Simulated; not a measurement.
# What a change does: single-point calculation on Ag

System: Ag (C2/m, 2 atoms in the cell).
Method of the first run: DFT PBEsol, scalar-relativistic, plane waves, PAW, no spin polarisation.

The structure derives from an entry of the Crystallography Open Database. Text and figures count atoms from 1; the logs count them from 0 in places.

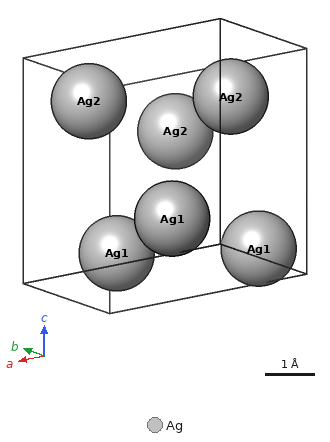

**Figure 1.** The structure (spheres-only view of the cell 2 times as large as that of the calculation, set on its symmetry axes, seen at an oblique angle; atoms are numbered from 1 in the order of the input). An atom can appear more than once, as a periodic image.

## Input, the first run
```yaml
crystal:
  lattice:
    - [2.9299980804, 0.0, 0.0]
    - [-1.4649990402, 2.5374527707, 0.0]
    - [0.0, 0.0, 4.79]
  atoms:
    - { symbol: Ag, position: [0.2446617322, 0.4893234644, 0.1560542797] }
    - { symbol: Ag, position: [0.6666666667, 0.3333333333, 0.75] }
basis:
  ecutwfc: 420
kpoints:
  mp_grid: { grid: [18, 18, 10] }
hamiltonian:
  xc: pbesol
scf:
  occupations: { method: gaussian, width: 0.15 }
output:
  forces: true
  stress: true
  eigenvalues: true
```

Command:
```bash
dft run input.yaml --threads 1 --pin off --max-ram 2560MiB --backend cpu --events-out ev --progress --plain --runs-dir out
```

Hardware: 1 thread of Intel Xeon @ 2.50GHz (Skylake/Cascade Lake), 189 GiB of memory available, shared host.

## Output, shortened to warnings, some set-up lines, iterations and results (the first run)
```
Basis set: ecut = 420 eV, 701 PW (Γ), exchange–correlation on 40×40×72 points (8 copies of the dense FFT grid, shifted against one another)
Symmetry: 4 space group operations
k-points: 866 of 3240
Initial density: superposition of atomic densities (neutral atoms: chi_scale 0, normalization atom), corrected by the library's trained network
[...]
SCF iter   1: F=—  HF=-15043.751252 eV  |F-HF|=—  |Δ(HF+E_count)|=         —  Δρ=9.98e-3  dr2=3.23e-2  ethr=1.77e-3  ⟨swp⟩=4.4  Hψ=72379  notcnv=0
SCF iter   2: F=—  HF=-15043.742932 eV  |F-HF|=—  |Δ(HF+E_count)|=   8.32e-3  Δρ=2.79e-3  dr2=2.57e-3  ethr=8.50e-5  ⟨swp⟩=2.1  Hψ=37623  notcnv=0
SCF iter   3: F=—  HF=-15043.742220 eV  |F-HF|=—  |Δ(HF+E_count)|=   7.12e-4  Δρ=1.09e-3  dr2=2.89e-4  ethr=6.75e-6  ⟨swp⟩=2.3  Hψ=26519  notcnv=0
SCF iter   4: F=—  HF=-15043.742170 eV  |F-HF|=—  |Δ(HF+E_count)|=   5.02e-5  Δρ=1.78e-4  dr2=1.09e-5  ethr=7.61e-7  ⟨swp⟩=3.0  Hψ=39922  notcnv=0
SCF iter   5: F=—  HF=-15043.742165 eV  |F-HF|=—  |Δ(HF+E_count)|=   4.81e-6  Δρ=4.82e-5  dr2=1.14e-6  ethr=2.87e-8  ⟨swp⟩=2.5  Hψ=35559  notcnv=0
SCF iter   6: F=-15043.742165 eV  HF=-15043.742165 eV  |F-HF|=3.61e-8  |Δ(HF+E_count)|=   2.22e-7  Δρ=1.04e-5  dr2=6.02e-8  ethr=2.63e-10  ⟨swp⟩=3.4  Hψ=79388  notcnv=0
SCF 1 converged in 6 iterations: F = -15043.742165 eV  dr2 = 6.02e-8
SCF converged after 6 iterations
Free energy (F): -15043.742165 eV
Harris-Foulkes:  -15043.742165 eV  (|F-HF|=3.61e-8)
Internal energy: -15043.735882 eV  (E = F + TS)
E sigma→0 (E₀):  -15043.739023 eV
Entropy (-TS):   -0.006282 eV (-3.141 meV/atom)
Fermi energy:    16.326123 eV
--- Per-component energies (eV) ---
  E_band       = -509.288020
  E_kinetic    = 1056.886341
  E_local      = -4872.101669  (includes V_loc(G=0)·N_el)
  E_nonlocal   = 165.557432
  E_hartree    = 2216.529922
  E_xc         = -367.707259
  E_vxc        = -469.188254  (∫ρ·V_xc dr)
  E_paw        = -7669.783749  (= ΣΔE_a)
  E_vpaw       = -823.483873  (= ΣTr[D̂ρ^β])
  E_aug_tail   = 0.000594  (compensation charges beyond the density's cutoff)
  E_ewald      = -5573.762972
  E_core_change = 0.645478  (= ΣΔE_core)
  E_smearing   = -0.006282  (= −TS)
  E_closure    = -0.000000  (closes the sum)
  Σ components = -15043.742165   (vs F -15043.742165, Δ=0.00e0)
--- Forces (eV/Å), atoms counted from 1 ---
  atom   1  Ag     0.00000000     0.49468499     3.44631695
  atom   2  Ag     0.00000000    -0.49468499    -3.44631695
  max |Σ_I F_I| component: 5.55e-17 eV/Å
--- Stress (GPa, compression-positive) ---
        9.917501       0.000000       0.000000
        0.000000      -4.108688       4.301509
        0.000000       4.301511      17.309001
  P = ⅓ Tr σ = 7.7059 GPa (77.059 kbar)
```

The second run used a changed input.

## The two runs side by side

| quantity | the first run | the second run |
| --- | --- | --- |
| outcome | converged | converged |
| free energy per atom (eV) | −7521.8711 | −7522.1266 |
| energy per atom, smearing taken to zero (eV) | −7521.8695 | −7522.1250 |
| gap on the mesh (eV) | 0.00 | 0.00 |
| pressure (GPa) | 7.71 | −2.41 |
| largest force (eV/Å) | 3.482 | 1.325 |
| SCF iterations | 6 | 6 |
| irreducible k-points | 866 | 866 |
| plane waves at Γ | 701 | 701 |
| wall time (shared host) | 53 s | 56 s |

What was changed in the input?

The change (lines with − go, lines with + come):
```diff
-    - { symbol: Ag, position: [0.2446617322, 0.4893234644, 0.1560542797] }
+    - { symbol: Ag, position: [0.2446617322, 0.4893234644, 0.2030271399] }
```

With the same functional and potentials, the second run lies 255.5 meV per atom lower. The pressure goes from 7.71 to −2.41 GPa. The largest force goes from 3.482 to 1.325 eV/Å. The number of SCF iterations is the same.

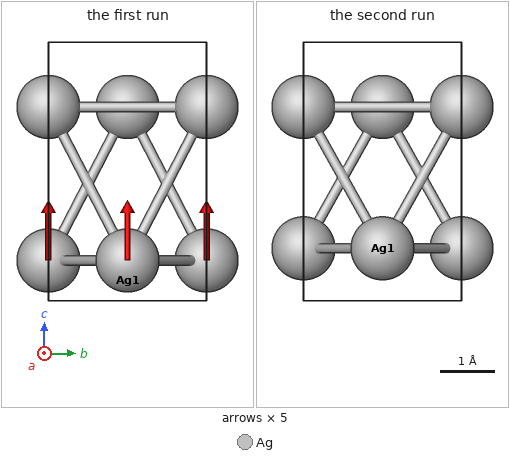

**Figure 2.** The two input geometries at one scale (ball-and-stick view of the cell 2 times as large as that of the calculation, set on its symmetry axes, along the a axis). The red arrows on the first give the shifts of the atoms relative to the cell, magnified 5 times. An Ag atom moves most: 0.23 Å. The cell stays as it was. Among the contacts that change: Ag–Ag 3.224 → 3.028 Å, Ag–Ag 2.467 → 2.648 Å, Ag–Ag 2.893 → 3.049 Å.

## Output, shortened to warnings, some set-up lines, iterations and results (the second run)
```
Basis set: ecut = 420 eV, 701 PW (Γ), exchange–correlation on 40×40×72 points (8 copies of the dense FFT grid, shifted against one another)
Symmetry: 4 space group operations
k-points: 866 of 3240
Initial density: superposition of atomic densities (neutral atoms: chi_scale 0, normalization atom), corrected by the library's trained network
[...]
SCF iter   1: F=—  HF=-15044.262330 eV  |F-HF|=—  |Δ(HF+E_count)|=         —  Δρ=9.95e-3  dr2=3.28e-2  ethr=1.77e-3  ⟨swp⟩=4.4  Hψ=72212  notcnv=0
SCF iter   2: F=—  HF=-15044.253922 eV  |F-HF|=—  |Δ(HF+E_count)|=   8.41e-3  Δρ=2.63e-3  dr2=2.33e-3  ethr=8.62e-5  ⟨swp⟩=2.1  Hψ=37536  notcnv=0
SCF iter   3: F=—  HF=-15044.253289 eV  |F-HF|=—  |Δ(HF+E_count)|=   6.33e-4  Δρ=1.06e-3  dr2=2.62e-4  ethr=6.14e-6  ⟨swp⟩=2.4  Hψ=27067  notcnv=0
SCF iter   4: F=—  HF=-15044.253251 eV  |F-HF|=—  |Δ(HF+E_count)|=   3.88e-5  Δρ=1.73e-4  dr2=8.94e-6  ethr=6.89e-7  ⟨swp⟩=2.9  Hψ=38893  notcnv=0
SCF iter   5: F=—  HF=-15044.253244 eV  |F-HF|=—  |Δ(HF+E_count)|=   6.46e-6  Δρ=4.60e-5  dr2=1.04e-6  ethr=2.35e-8  ⟨swp⟩=2.4  Hψ=33733  notcnv=0
SCF iter   6: F=-15044.253244 eV  HF=-15044.253244 eV  |F-HF|=3.36e-8  |Δ(HF+E_count)|=   2.12e-7  Δρ=9.38e-6  dr2=5.08e-8  ethr=2.63e-10  ⟨swp⟩=3.2  Hψ=73543  notcnv=0
SCF 1 converged in 6 iterations: F = -15044.253244 eV  dr2 = 5.08e-8
SCF converged after 6 iterations
Free energy (F): -15044.253244 eV
Harris-Foulkes:  -15044.253244 eV  (|F-HF|=3.36e-8)
Internal energy: -15044.246758 eV  (E = F + TS)
E sigma→0 (E₀):  -15044.250001 eV
Entropy (-TS):   -0.006486 eV (-3.243 meV/atom)
Fermi energy:    16.235680 eV
--- Per-component energies (eV) ---
  E_band       = -506.410187
  E_kinetic    = 1054.246173
  E_local      = -4618.890108  (includes V_loc(G=0)·N_el)
  E_nonlocal   = 165.420079
  E_hartree    = 2091.894487
  E_xc         = -366.856443
  E_vxc        = -468.046243  (∫ρ·V_xc dr)
  E_paw        = -7669.408977  (= ΣΔE_a)
  E_vpaw       = -822.915303  (= ΣTr[D̂ρ^β])
  E_aug_tail   = 0.000596  (compensation charges beyond the density's cutoff)
  E_ewald      = -5701.298043
  E_core_change = 0.645478  (= ΣΔE_core)
  E_smearing   = -0.006486  (= −TS)
  E_closure    = -0.000000  (closes the sum)
  Σ components = -15044.253244   (vs F -15044.253244, Δ=0.00e0)
--- Forces (eV/Å), atoms counted from 1 ---
  atom   1  Ag     0.00000000     0.21136416     1.30828873
  atom   2  Ag     0.00000000    -0.21136416    -1.30828873
  max |Σ_I F_I| component: 0.00e0 eV/Å
--- Stress (GPa, compression-positive) ---
       -1.424569       0.000000       0.000000
        0.000000      -7.268410       1.679783
        0.000000       1.679783       1.455889
  P = ⅓ Tr σ = -2.4124 GPa (-24.124 kbar)
```
